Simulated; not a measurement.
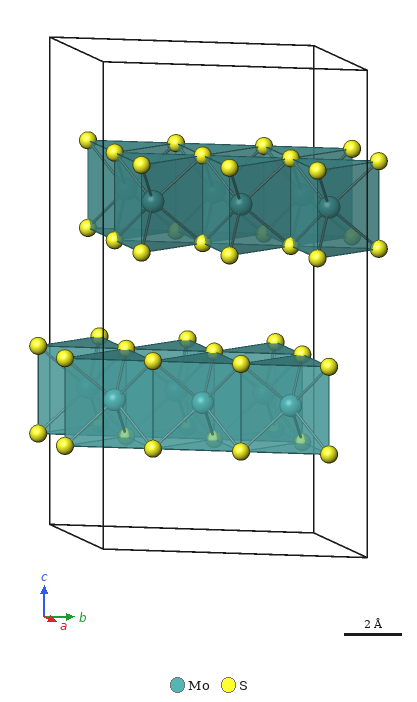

Fig. 1: The input geometry (polyhedral view of the 2 × 3 repeat of the cell, with the vacuum cut short, seen slightly off an axis; polyhedra are completed across the faces of the cell). An atom can appear more than once, as a periodic image.

# Run report: MoS2, single-point calculation

MoS2 (P-3m1, 6 atoms in the cell), computed with DFT PBE, scalar-relativistic, plane waves, PAW, no spin polarisation.

The structure derives from an entry of the Crystallography Open Database. It belongs to a series of runs on one base structure; here: the crystal opened by +3.00 A across the cut.

Input file
```yaml
crystal:
  lattice:
    - [-3.1855822414, 0.0, 0.0]
    - [-1.5927911207, -2.7587951469, 0.0]
    - [0.0, 0.0, 17.5104568311]
  atoms:
    - { symbol: Mo, position: [0.3333333333, 0.3333333333, 0.2071684504] }
    - { symbol: Mo, position: [0.6666666667, 0.6666666667, 0.6215053512] }
    - { symbol: S, position: [0.3333333333, 0.3333333333, 0.5322697541] }
    - { symbol: S, position: [0.6666666667, 0.6666666667, 0.1179328533] }
    - { symbol: S, position: [0.3333333333, 0.3333333333, 0.7107409484] }
    - { symbol: S, position: [0.6666666667, 0.6666666667, 0.2964040475] }
basis:
  ecutwfc: 420
kpoints:
  mp_grid: { grid: [10, 10, 2] }
hamiltonian:
  xc: pbe
scf:
  occupations: { method: gaussian, width: 0.05 }
output:
  forces: true
  stress: true
  eigenvalues: true
  write_density: true
  write_potential: true
  elf: true
  volumetric_format: npy
```

Command:
```bash
dft run input.yaml --threads 2 --pin off --max-ram 5120MiB --backend cpu --events-out ev --progress --plain --runs-dir out
```

What the program printed
```
Engine: dft, x86_64-unknown-linux-gnu
Pseudopotentials: kind: paw
Pseudopotential: Mo, paw, valence charge 14, recommended cutoff 420 eV (normal), Mo.paw
Pseudopotential: S, paw, valence charge 6, recommended cutoff 420 eV (normal), S.paw
Functional definition: PBE
  parameter kappa = 0.804
  parameter beta = 0.06672455060314922
  exchange = pbe_x(kappa = kappa, mu = beta*pi^2/3)
  correlation = pbe_c(beta = beta)
Crystal: 6 atoms, lattice volume = 153.888 Å³
Basis set: ecut = 420 eV, 3047 PW (Γ), exchange–correlation on 48×48×240 points (8 copies of the dense FFT grid, shifted against one another)
Bands: 32, of which v1, the nominal top of the filled ones, is band 26 counted from 1 (25 counted from 0)
Symmetry: 12 space group operations
Space group: P-3m1 (ITA 164), of the structure as read, at distance tolerance 5.4e-5 Å
k-points: 28 of 200
Non-local potential: Mo, projectors of the file, l = 0: 3, l = 1: 2, l = 2: 2, l = 3: 1
Non-local potential: S, projectors of the file, l = 0: 2, l = 1: 2, l = 2: 2
PAW form: soft (Blöchl's): semilocal exchange-correlation on the pseudo side does not see the compensation charge
PAW one-centre angular grid: Mo, 590 points (default); XC on 64 Gauss nodes
PAW one-centre angular grid: S, 110 points (default); XC on 64 Gauss nodes
Initial density: superposition of atomic densities (neutral atoms: chi_scale 0, normalization atom), corrected by the library's trained network
Initial wavefunctions: pseudopotential atomic-orbital guess
Functional: x = pbe(κ = 0.804, μ = 0.2195149727645171), c = pbe(β = 0.06672455060314922)
SCF iter   1: F=—  HF=-13525.623005 eV  |F-HF|=—  |Δ(HF+E_count)|=         —  Δρ=4.61e-3  dr2=2.66e-2  ethr=1.77e-3  ⟨swp⟩=8.9  Hψ=4708  notcnv=0
preconditioner: auto → none  [insulator: Δε(μ)=1.630 eV  Ē_g=7.647 eV  σ=0.050 eV  W_gap=1.00  n_scr=12 (ndim 8)  ℏωp=18.0 eV  f_vac=0.297  D(μ)=0.00/eV (n_scr^D=0)  ε∞_Penn≈6.5]
SCF iter   2: F=—  HF=-13525.662039 eV  |F-HF|=—  |Δ(HF+E_count)|=   3.90e-2  Δρ=4.97e-3  dr2=3.27e-1  ethr=5.11e-5  ⟨swp⟩=3.5  Hψ=2085  notcnv=0  defer=54
SCF iter   3: F=—  HF=-13525.635438 eV  |F-HF|=—  |Δ(HF+E_count)|=   2.66e-2  Δρ=2.40e-3  dr2=2.93e-2  ethr=5.11e-5  ⟨swp⟩=4.0  Hψ=2159  notcnv=0  defer=48
SCF iter   4: F=—  HF=-13525.637747 eV  |F-HF|=—  |Δ(HF+E_count)|=   2.31e-3  Δρ=2.14e-3  dr2=1.74e-2  ethr=5.11e-5  ⟨swp⟩=2.1  Hψ=1271  notcnv=0  defer=48
SCF iter   5: F=—  HF=-13525.636793 eV  |F-HF|=—  |Δ(HF+E_count)|=   9.54e-4  Δρ=4.28e-4  dr2=3.69e-4  ethr=3.35e-5  ⟨swp⟩=2.0  Hψ=1082  notcnv=0  defer=48
SCF iter   6: F=—  HF=-13525.636856 eV  |F-HF|=—  |Δ(HF+E_count)|=   6.28e-5  Δρ=7.08e-5  dr2=6.92e-6  ethr=7.11e-7  ⟨swp⟩=2.0  Hψ=1267  notcnv=0  defer=48
SCF iter   7: F=—  HF=-13525.636753 eV  |F-HF|=—  |Δ(HF+E_count)|=   1.03e-4  Δρ=1.55e-5  dr2=4.00e-7  ethr=1.33e-8  ⟨swp⟩=2.2  Hψ=1490  notcnv=0  defer=48
SCF iter   8: F=-13525.636754 eV  HF=-13525.636754 eV  |F-HF|=2.25e-8  |Δ(HF+E_count)|=   2.06e-7  Δρ=4.38e-6  dr2=1.38e-8  ethr=1.92e-10  ⟨swp⟩=15.2  Hψ=7729  notcnv=0
SCF 1 converged in 8 iterations: F = -13525.636754 eV  dr2 = 1.38e-8
  greatest PAW one-centre occupation: 0.998 electrons in one spin orbital (limit 2), on the Mo atom at site 1 (counted from 0), in its partial waves of l = 0
WARN: The output density's exchange-correlation potential varies sharply where the density is thin. Do not read a vacuum level from v_tot or v_xc, or from such a field of the output density. On a cell that repeats whose density bears no net charge and no dipole along the vacuum's axis use v_es (v_loc + v_h of the components); under efield.dipole_correction with no amplitude use v_es + v_field, which holds any external_charges[].barrier, or the levels of the report's work_function block, which leave it out; under a non-zero efield.amplitude the vacuum is tilted and has no level; on a cell that repeats and bears such a dipole with no correction it is tilted too, and efield.dipole_correction with no amplitude gives each side of its ramp a level where efield: is served; in a cell that repeats whose density bears a net charge (total_charge, or a fill off its count) it is curved and has none; of a slab under crystal.periodic whose density bears no net charge use v_es, which has a level on each side, short of where the two are joined; of another it falls or rises all the way out and has none; of a slab beside external_charges read slab_vacuum_level instead, which it has where they leave it neutral. The grid or the basis barely resolves most such structure, and the values can differ between equally converged runs; as a rule a tighter scf.convergence.dr2_threshold does not remove it. Where the density itself ripples (under the LDA too) a higher basis.ecutwfc lessens it. The files hold the spikes' plane waves up to the density's cutoff. Files: v_tot_of_output_density and the like, and their columns of v_z.tsv (output.write_potential); v_xc_of_output_density and the like, and their columns of v_comp_z.tsv (output.write_potential_components). Measured: with its Gaussian average of σ = 0.25 Å subtracted twice, the exchange-correlation potential is over 0.1 eV at 3677 of the grid points where the equally averaged density (valence and model cores) is under 1e-3 e/Å³, and 1.34 eV at the most among them, at an averaged density of 1.2e-4 e/Å³. The input density's (outcome.potential() and, of a run that writes arrays, v_tot and v_xc) is over 0.1 eV, so measured, at 3740 points of its own thin density, 1.34 eV at the most. See output.write_potential in the manual, Limitations
SCF converged after 8 iterations
Free energy (F): -13525.636754 eV
Harris-Foulkes:  -13525.636754 eV  (|F-HF|=2.25e-8)
Internal energy: -13525.636754 eV  (E = F + TS)
E sigma→0 (E₀):  -13525.636754 eV
Fermi energy:    6.284933 eV
--- Per-component energies (eV) ---
  E_band       = -566.345667
  E_kinetic    = 1309.735209
  E_local      = -9981.927277  (includes V_loc(G=0)·N_el)
  E_nonlocal   = 398.123882
  E_hartree    = 4411.465084
  E_xc         = -756.065225
  E_vxc        = -808.681177  (∫ρ·V_xc dr)
  E_paw        = -8802.937253  (= ΣΔE_a)
  E_vpaw       = -306.530972  (= ΣTr[D̂ρ^β])
  E_aug_tail   = 0.000086  (compensation charges beyond the density's cutoff)
  E_ewald      = -104.031260
  E_smearing   = -0.000000  (= −TS)
  E_closure    = 0.000000  (closes the sum)
  Σ components = -13525.636754   (vs F -13525.636754, Δ=0.00e0)
--- Forces (eV/Å), atoms counted from 1 ---
  atom   1  Mo     0.00000000    -0.00000000    -0.00207229
  atom   2  Mo     0.00000000     0.00000000     0.00207229
  atom   3  S      0.00000000     0.00000000     0.00364019
  atom   4  S      0.00000000    -0.00000000     0.00326928
  atom   5  S      0.00000000     0.00000000    -0.00326928
  atom   6  S     -0.00000000    -0.00000000    -0.00364019
  max |Σ_I F_I| component: 9.25e-18 eV/Å
--- Stress (GPa, compression-positive) ---
       -0.044565      -0.000000       0.000000
        0.000000      -0.044565       0.000000
        0.000000       0.000000      -0.009042
  P = ⅓ Tr σ = -0.0327 GPa (-0.327 kbar)
--- Band table (eV; the first three rows and the last of 28) ---
  k-point 0: bands = ["-55.5505", "-55.5505", "-29.6848", "-29.6847", "-29.4811", "-29.4811", "-29.4811", "-29.4811", "-8.7579", "-8.7442", "-7.4592", "-7.4344", "-0.3217", "-0.2148", "2.7148", "2.7148", "2.7152", "2.7152", "3.3826", "3.7348", "3.8175", "3.8175", "3.8190", "3.8190", "5.2240", "5.4633", "8.0747", "8.0747", "8.0760", "8.0760", "8.3197", "8.3197"]
  k-point 1: bands = ["-55.5505", "-55.5505", "-29.6848", "-29.6847", "-29.4811", "-29.4811", "-29.4811", "-29.4811", "-8.7579", "-8.7443", "-7.4592", "-7.4345", "-0.3209", "-0.2157", "2.7148", "2.7148", "2.7152", "2.7152", "3.3896", "3.7252", "3.8175", "3.8175", "3.8190", "3.8190", "5.2352", "5.4551", "8.0747", "8.0747", "8.0760", "8.0760", "8.3197", "8.3197"]
  k-point 2: bands = ["-55.5470", "-55.5470", "-29.6777", "-29.6777", "-29.5171", "-29.5171", "-29.4893", "-29.4893", "-8.6121", "-8.5985", "-7.3987", "-7.3752", "-0.1564", "-0.0503", "2.3967", "2.3978", "2.8569", "2.8668", "2.8675", "3.0150", "3.5904", "3.5922", "4.1247", "4.2935", "5.1673", "5.3503", "7.8916", "7.9177", "7.9272", "8.0085", "8.1574", "8.1669"]
  k-point 27: bands = ["-55.5097", "-55.5097", "-29.7730", "-29.7730", "-29.6919", "-29.6919", "-29.6028", "-29.6027", "-6.6753", "-6.6728", "-6.5724", "-6.5699", "0.0145", "0.0232", "0.5145", "0.5258", "1.5216", "1.5275", "1.8538", "1.8771", "2.3488", "2.3866", "3.2880", "3.3118", "5.1816", "5.1941", "7.1104", "7.1190", "8.3572", "8.4695", "8.6837", "8.7239"]
```

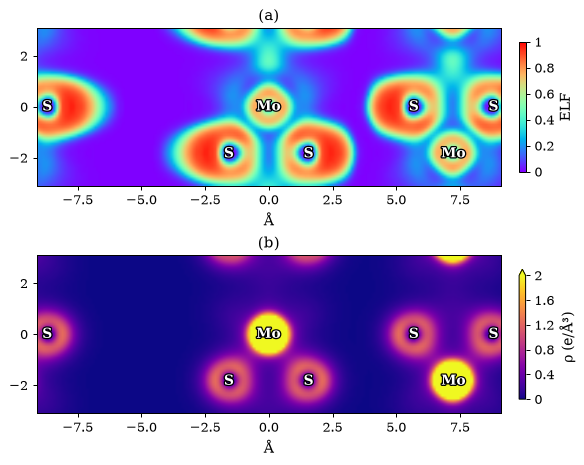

Fig. 2: (a) ELF; (b) valence charge density (pseudo) on the (110) plane of the conventional cell. Mo–S (2.41 Å): the density is about 0.6 e/Å³ at the midpoint; the ELF is about 0.45 at the midpoint. The density dies away to nearly zero in the voids. The strong features right at Mo lie inside the PAW spheres (semicore, d or f shells) and say nothing about bonding. Core electrons are frozen (PAW), so the fields are smoothed inside the atomic spheres.

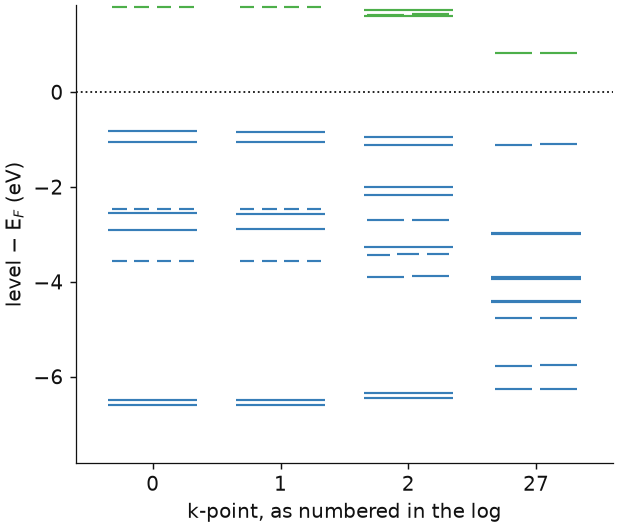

Fig. 3: Kohn–Sham levels near the Fermi level (dotted) at the few k-points that the log prints; levels within 0.02 eV of each other stand side by side. Among these points the highest filled and lowest empty levels are 1.65 eV apart, which is the gap on the mesh.

Results in brief

```tsv
quantity	value
outcome	converged
space group (tolerance 0.01 Å)	P-3m1 (164)
electrons treated	52
free energy	−13525.6368 eV
Fermi energy	6.285 eV
gap on the k-point mesh	1.65 eV
pressure	−0.03 GPa
largest force (length of the vector)	0.004 eV/Å
hardware	2 threads of Oxide Virtual Turin-like (Zen 5), 32 GiB of memory available, shared host
wall time	3.3 s (CPU time 6 s)
peak memory	0.52 GiB
```

Notes

Warnings of the run: the exchange-correlation potential is rough where the density is thin.
